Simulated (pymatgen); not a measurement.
# Sr₂CrSbO₆: X-ray and neutron lines compared

Sr₂CrSbO₆, monoclinic, space group C2/m (No. 12); a = 9.782 Å, b = 5.642 Å, c = 5.694 Å and β = 125.6° (computed by DFT). Both patterns were computed from this one structure by kinematic theory, for Cu Kα radiation (1.5418 Å) and neutrons of 2.41 Å (nuclear scattering alone). The axis d doesn’t depend on the wavelength, so lines of the same planes stand at the same place.

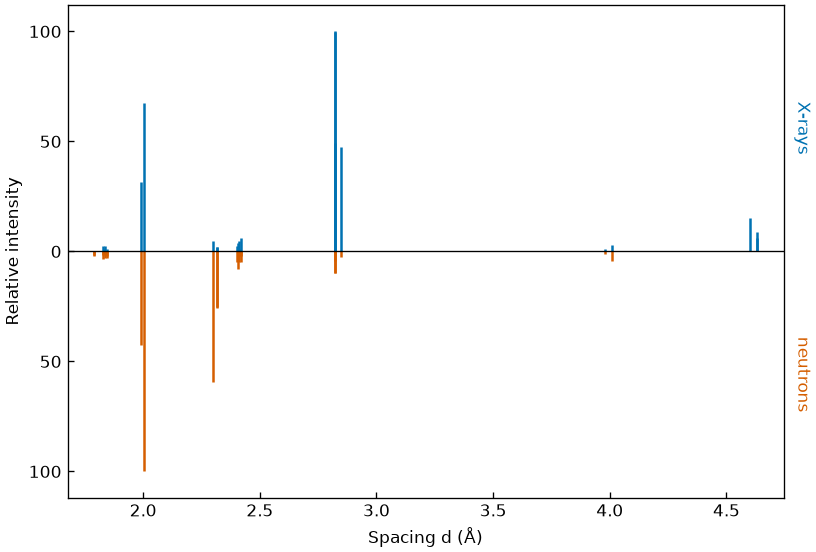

In the range that both cover, (111) (d = 2.824 Å) is the strongest line with X-rays and (222̄) (d = 2.004 Å) with neutrons. (220) goes from 5 % with X-rays to 60 % with neutrons. (111) goes from 100 % with X-rays to 10 % with neutrons. X-rays scatter from electrons, so Sb with 51 of them outweighs O with 8, and the atoms' scattering falls off towards small d. Neutrons scatter from nuclei, without such a fall-off, and with scattering lengths that have nothing to do with the number of electrons: 5.6 fm for Sb, 7.0 fm for Sr, 3.6 fm for Cr and 5.8 fm for O. The X-ray pattern was computed with the atoms at rest, the neutron pattern with B factors of 0.6 to 1.0 Å². Both patterns are scaled to their strongest line in the range shown, and some weak lines are left out. The structure is taken as given: this run doesn't tell whether it is the form that the compound takes at room conditions.

Wall times of the underlying runs (pymatgen, Sr2CrSbO6), all on 1 thread of Arm Neoverse V1, shared host:

| run | wall time |
| --- | --- |
| X-ray powder pattern | 1.8 s |
| neutron powder pattern | 1.5 s |
